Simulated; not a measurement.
# How the atoms sit in La₂Br₅

La₂Br₅ (space group P2₁/m, No. 11); a = 8.188 Å, b = 4.276 Å, c = 13.793 Å and β = 90.5°. This is the relaxed structure, by PBE.

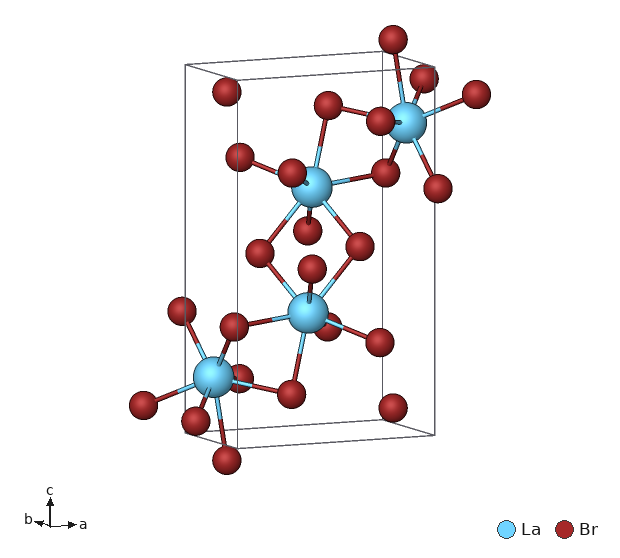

The frame is the conventional cell. Atoms beyond the cell are drawn where they complete the neighbours of those inside.

Each La has seven Br neighbours, 3.01–3.20 Å away. The bonds drawn link the atoms into layers; none run from one layer to the next.

With 2 formula units in a cell of 482.9 Å³ the density is 4.66 g/cm³. The run says nothing on whether this crystal structure is the stable one.

Cost of the run (cell relaxation, PBE, spin-polarised, La2Br5, 14 atoms, k-mesh 5×9×3, cutoff 420 eV): 23 min of wall time on 4 threads of Arm Neoverse N1, shared host.
